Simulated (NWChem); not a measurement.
# NO (nitric oxide): levels of theory compared

Wanted: a comparison of 6 runs (UHF/STO-3G, UHF/3-21G, UB3LYP/6-31G*, UB3LYP/3-21G, UPBE/6-311+G**, UPBE0/def2-TZVPPD) of NO (nitric oxide). 

The calculation is run with NWChem 7.3.0.

1 further run of the same task is left out (set aside as unsound or not needed).

**Experimental background.**

Nitric oxide is a stable gaseous radical with a regular $^2\Pi$ ground state, the $^2\Pi_{1/2}$ component lying below $^2\Pi_{3/2}$ [1]. Its electric dipole moment is small, $0.15872 \pm 0.00002$ D, a value quoted from earlier work [1].

The rotational and fine-structure constants come from high-resolution spectroscopy, with $1\sigma$ uncertainties. A joint fit to several isotopologues gives $Y_{01} = 51111.1842 \pm 0.0011$ MHz for $^{14}$N$^{16}$O [1]. This Dunham coefficient is close to, but not identical with, the Born–Oppenheimer equilibrium rotational constant. The same fit gives an equilibrium spin-orbit constant of $3695477.03 \pm 0.21$ MHz [1]. For $^{14}$N$^{18}$O in its vibrational ground state, terahertz measurements at room temperature on gas enriched to 97% in $^{18}$O give $3691991.767 \pm 0.053$ MHz [1]. The two differ by about 3485 MHz, mostly because the second is averaged over zero-point vibration; a calculation at the equilibrium bond length is therefore better compared with the first.

The magnetic hyperfine constants of $^{14}$N, measured in $^{14}$N$^{18}$O ($v=0$), are $a = 84.214 \pm 0.039$ MHz for the nuclear spin-orbital term, $b_F = 22.425 \pm 0.14$ MHz for the Fermi contact term, and $c = -58.871 \pm 0.2$ MHz and $d = 112.585 \pm 0.011$ MHz for the dipolar terms [1]. For $^{17}$O, the joint fit gives $a = -173.0583 \pm 0.01$ MHz, $b_F = -35.460 \pm 0.11$ MHz, $c = 92.871 \pm 0.17$ MHz and $d = -206.1216 \pm 0.007$ MHz [1]. All four signs are reversed between the nuclei, as their magnetic moments have opposite signs.

The quadrupole coupling constants of $^{14}$N in $^{14}$N$^{18}$O are $eQq_1 = -1.837 \pm 0.027$ MHz (axial) and $eQq_2 = 23.76 \pm 0.74$ MHz (perpendicular) [1]. The corresponding $^{17}$O values are $-1.425 \pm 0.047$ MHz and $-30.02 \pm 1.6$ MHz [1].

At the nitrogen K-edge, the static soft X-ray absorption spectrum of the gas, recorded with a high-harmonic source, has a strong peak at 399.8 eV and weak peaks around 407.5 eV [2]. They are assigned, with the help of ab initio calculations, to excitation of a nitrogen 1s electron into the $2\pi$ orbital and into Rydberg orbitals, respectively [2]. The measured spectrum agrees well with a synchrotron reference [2].

Sources

[1] "Terahertz spectroscopy of N$^{18}$O and isotopic invariant fit of several nitric oxide isotopologs" (2014, arXiv:1412.4974)
[2] "Real-time observation of electronic, vibrational, and rotational dynamics in nitric oxide with attosecond soft X-ray pulses at 400 eV" (2019, arXiv:1904.10456)

The runs below aren't set against these values.

### 1 The system as given

The species is NO (2 atoms), meant as a doublet with charge 0. SMILES: `[N]=O`. The shape is that of a PBE0-D4/def2-TZVP optimisation.

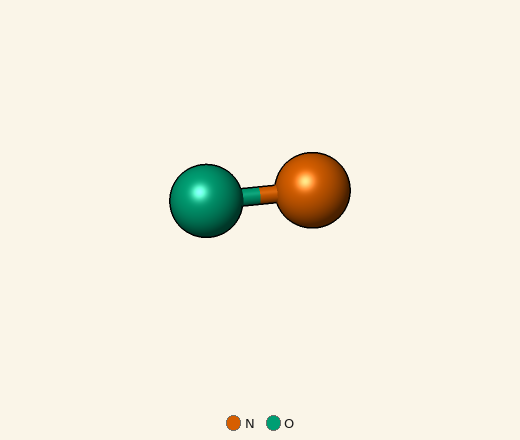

Viewed from a chosen angle; nitrogen orange, oxygen teal.

### 2 Energy and gradient at UHF/STO-3G (run 1)

calc.nw reads:

```
start calc
title "NO"
memory total 2200 mb

geometry units bohr noautosym nocenter noautoz
  N  -0.91390935  0.33453822 -0.46107428
  O   0.91390935 -0.33453822  0.46107428
end

basis spherical bse
  * library STO-3G
end

scf
  doublet
  uhf
  thresh 1e-08
  maxiter 80
  print low
end

task scf gradient
```

Launch:

```
$ nwchem calc.nw > calc.out
```

The program printed:

```text
[...]
  functions       =    10
[...]
  wavefunction    = UHF
[...]
         Total SCF energy =   -127.526554488590
      One electron energy =   -226.597144904222
      Two electron energy =     73.070279901404
 Nuclear repulsion energy =     26.000310514228
                       Sz =      0.5000
                 Sz(Sz+1) =      0.7500
                      S^2 =      0.9111
[...]
                         UHF ENERGY GRADIENTS
    atom               coordinates                        gradient
                 x          y          z           x          y          z
   1 N      -0.913909   0.334538  -0.461074    0.164601  -0.060253   0.083043
   2 O       0.913909  -0.334538   0.461074   -0.164601   0.060253  -0.083043
 Task  times  cpu:        0.2s     wall:        0.2s
 Total times  cpu:        0.2s     wall:        0.2s
```

Wall time 0.74 s (1 thread of Intel Xeon Platinum 8488C (Sapphire Rapids), shared host); peak memory 0.1 GiB.

### 3 Energy and gradient at UHF/3-21G (run 2)

geom.nw reads:

```
start geom
title "NO gradient"
memory stack 880 mb heap 220 mb global 1100 mb
charge 0

geometry units angstroms noautosym nocenter noautoz
N       -0.483620       0.177030      -0.243990
O        0.483620      -0.177030       0.243990
end

basis spherical bse
N library 3-21G
O library 3-21G
end

scf
doublet
uhf
thresh 1e-08
maxiter 80
end

task scf gradient
```

Launch:

```
$ nwchem geom.nw > geom.out
```

The program printed:

```text
[...]
  functions       =    18
[...]
  wavefunction    = UHF
[...]
         Total SCF energy =   -128.499028269833
      One electron energy =   -227.023153604831
      Two electron energy =     72.523812855322
 Nuclear repulsion energy =     26.000312479675
                       Sz =      0.5000
                 Sz(Sz+1) =      0.7500
                      S^2 =      0.8049
[...]
                         UHF ENERGY GRADIENTS
    atom               coordinates                        gradient
                 x          y          z           x          y          z
   1 N      -0.913909   0.334538  -0.461074    0.032098  -0.011750   0.016194
   2 O       0.913909  -0.334538   0.461074   -0.032098   0.011750  -0.016194
[...]
```

Run time: 0.76 s. Hardware: 1 thread of Intel Xeon Platinum 8488C (Sapphire Rapids), shared host; peak memory 0.1 GiB.

Runs 3 to 4 aren't shown in full; the table further down has their settings and results.

### 4 Energy and gradient at UPBE/6-311+G(d,p) (run 5)

no.nw reads:

```
start no
memory total 2200 mb
geometry noautosym nocenter noautoz
  N       -0.483620       0.177030      -0.243990
  O        0.483620      -0.177030       0.243990
end
basis spherical bse
  * library 6-311+G**
end
dft
  xc xpbe96 cpbe96
  mult 2
  grid xfine
  convergence energy 1e-08
  maxiter 100
  mulliken
end
task dft gradient
```

Launch:

```
$ nwchem no.nw > no.out
```

The program printed:

```text
[...]
          Wavefunction type:  spin polarized.
          No. of atoms     :     2
          No. of electrons :    15
[...]
          Charge           :     0
          Spin multiplicity:     2
[...]
          AO basis - number of functions:    44
[...]
              XC Information
              --------------
          PerdewBurkeErnzerhof Exchange Functional  1.000
            Perdew 1991 LDA Correlation Functional  1.000 local
           PerdewBurkeErnz. Correlation Functional  1.000 non-local
[...]
 d= 0,ls=0.0,diis     1   -129.7507618923 -1.56D+02  9.93D-03  1.89D-01     0.6
[...]
 d= 0,ls=0.5,diis    16   -129.8003286434 -5.14D-09  1.56D-06  2.43D-09     7.4
[...]
         Total DFT energy =     -129.800328645541
      One electron energy =     -228.308404414555
           Coulomb energy =       87.747124535139
    Exchange-Corr. energy =      -15.239361245801
 Nuclear repulsion energy =       26.000312479675
[...]
      Total Density - Mulliken Population Analysis
     ---------------------------------------------
    Atom       Charge   Shell Charges
 -----------   ------   -------------------------------------------------------
    1 N    7     7.14   1.10  0.89  0.71  1.01  1.53  0.89  0.72  0.15  0.07  0.06
    2 O    8     7.86   1.09  0.91  0.95  1.06  1.97  0.85  1.13 -0.11 -0.01  0.03
[...]
      <S2> =      0.7515 (Exact =     0.7500)
[...]
  wavefunction    = open shell
                         DFT ENERGY GRADIENTS
    atom               coordinates                        gradient
                 x          y          z           x          y          z
   1 N      -0.913909   0.334538  -0.461074    0.035394  -0.012956   0.017857
   2 O       0.913909  -0.334538   0.461074   -0.035394   0.012956  -0.017857
[...]
```

Run time: 9.6 s. Hardware: 1 thread of Intel Xeon Platinum 8488C (Sapphire Rapids), shared host; peak memory 0.11 GiB.

### 5 Energy and forces at UPBE0/def2-TZVPPD (run 6)

run.py reads:

```python
from ase import Atoms
from ase.calculators.nwchem import NWChem

molecule = Atoms(['N', 'O'], positions=[
    [-0.483620, 0.177030, -0.243990],
    [0.483620, -0.177030, 0.243990],
])

calc = NWChem(
    label='input',
    theory='dft',
    memory='2200 mb',
    basis='def2-TZVPPD',
    basispar='spherical bse',
    dft={'xc': 'pbe0', 'mult': '2', 'grid': 'xfine', 'convergence': 'energy 1e-08', 'iterations': '100', 'mulliken': None},
)
molecule.calc = calc

forces = molecule.get_forces()
print(f"energy = {molecule.get_potential_energy():.6f} eV")
print("forces (eV/A):")
for s, f in zip(molecule.symbols, forces):
    print(f"{s:2s} {f[0]:10.5f} {f[1]:10.5f} {f[2]:10.5f}")
```

Launch:

```
$ export ASE_NWCHEM_COMMAND="nwchem PREFIX.nwi > PREFIX.nwo"
$ python run.py
```

The program printed:

```text
energy = -3532.233121 eV
forces (eV/A):
N    -0.00684    0.00252   -0.00345
O     0.00684   -0.00252    0.00345
```

The calculator wrote input.nwi:

```
title "input"

permanent_dir input

scratch_dir input

start input

geometry units angstrom nocenter noautosym noautoz
  N  -4.8361999999999999e-01 1.7702999999999999e-01 -2.4399000000000001e-01
  O  4.8361999999999999e-01 -1.7702999999999999e-01 2.4399000000000001e-01
end

memory 2200 mb

basis spherical bse noprint
   * library def2-TZVPPD
end

dft
  xc pbe0
  mult 2
  grid xfine
  convergence energy 1e-08
  iterations 100
  mulliken
end

task dft gradient
```

input.nwo:

```text
Northwest Computational Chemistry Package (NWChem) 7.3.0
             --------------------------------------------------------

           Job information
           ---------------

    nwchem branch   = 7.3.0
    use scalapack   = T
    input           = input.nwi
    prefix          = input.
    data base       = input/input.db
    status          = startup
    nproc           =        1

           Memory information
           ------------------

    heap     =     72089598 doubles =      550.0 Mbytes
    stack    =     72089595 doubles =      550.0 Mbytes
    global   =    144179200 doubles =     1100.0 Mbytes (distinct from heap & stack)
    total    =    288358393 doubles =     2200.0 Mbytes
    verify   = yes
    hardfail = no

           Directory information
           ---------------------

  0 permanent = input
  0 scratch   = input

                                NWChem Input Module
                                -------------------

                                       input
                                       -----

[... 21 lines left out ...]
            Nuclear Dipole moment (a.u.)
[... 54 lines left out ...]
          Convergence on energy requested:  1.00D-08
[... 22 lines left out ...]
          Spatial weights used:  Erf1
[... 4 lines left out ...]
          total energy or number of iterations.
[... 28 lines left out ...]
 2-e energy   =      72.871788
[... 50 lines left out ...]
      One electron energy =     -228.381053729090
[... 2 lines left out ...]
 Nuclear repulsion energy =       26.000312479675
[... 1214 lines left out ...]
          Convergence on energy requested:  1.00D-08
[... 22 lines left out ...]
          Spatial weights used:  Erf1
[... 4 lines left out ...]
          total energy or number of iterations.
[... 10 lines left out ...]
      Screening Tolerance Information
      -------------------------------
          Density screening/tol_rho:  1.00D-11
          AO Gaussian exp screening on grid/accAOfunc:  18
          CD Gaussian exp screening on grid/accCDfunc:  20
          XC Gaussian exp screening on grid/accXCfunc:  20
          Schwarz screening/accCoul:  1.00D-09

                            NWChem DFT Gradient Module
                            --------------------------

                                       input

  charge          =   0.00
  wavefunction    = open shell

                         DFT ENERGY GRADIENTS

    atom               coordinates                        gradient
                 x          y          z           x          y          z
   1 N      -0.913909   0.334538  -0.461074    0.000133  -0.000049   0.000067
   2 O       0.913909  -0.334538   0.461074   -0.000133   0.000049  -0.000067

                 ----------------------------------------
                 |  Time  |  1-e(secs)   |  2-e(secs)   |
                 ----------------------------------------
                 |  CPU   |       0.00   |       2.84   |
                 ----------------------------------------
                 |  WALL  |       0.00   |       2.84   |
                 ----------------------------------------

 Task  times  cpu:       16.8s     wall:       16.8s
 Total times  cpu:       16.8s     wall:       16.8s
```

It took 18 s on 1 thread of Intel Xeon Platinum 8488C (Sapphire Rapids), shared host; peak memory 0.12 GiB.

### 6 The series

| run | level | Cartesian functions | iteration cap | energy (Eh) | ⟨S²⟩ | largest force (eV/Å) | wall time |
| --- | --- | --- | --- | --- | --- | --- | --- |
| 1 | UHF/STO-3G | no | 80 | -127.526554 | 0.911 | 9.974 | 0.74 s |
| 2 | UHF/3-21G | no | 80 | -128.499028 | 0.805 | 1.945 | 0.76 s |
| 3 | UB3LYP/6-31G* (Cartesian functions) | yes | 100 | -129.887403 | 0.752 | 2.212 | 4.5 s |
| 4 | UB3LYP/3-21G | no | 100 | -129.142968 | 0.751 | 5.042 | 2.1 s |
| 5 | UPBE/6-311+G** | no | 100 | -129.800329 | 0.751 | 2.145 | 9.6 s |
| 6 | UPBE0/def2-TZVPPD | no | 100 | -129.807174 | 0.754 | 0.008 | 18 s |

### 7 Summary of results

| quantity | value |
| --- | --- |
| run 6: total energy | -129.80717 Eh |
| run 6: dipole moment | 0.14 D |
| run 6: HOMO energy (highest over α and β) | -6.28 eV |
| run 6: LUMO energy (lowest over α and β) | -2.64 eV |
| run 6: ⟨S²⟩ | 0.754 |
| run 6: largest force on an atom | 0.008 eV/Å |

In words: Over runs 2, 4, 5, 6 the dipole moment (its size) runs from 0.02 D (UB3LYP/3-21G) to 0.38 D (UHF/3-21G). The two dipoles point in opposite directions. Totals of different functionals can't be ranked against each other. In run 1 the basis is minimal, so the values are rough. Spin contamination of the reference: run 1 ⟨S²⟩ = 0.91. All runs together took 36 s, the longest 18 s.
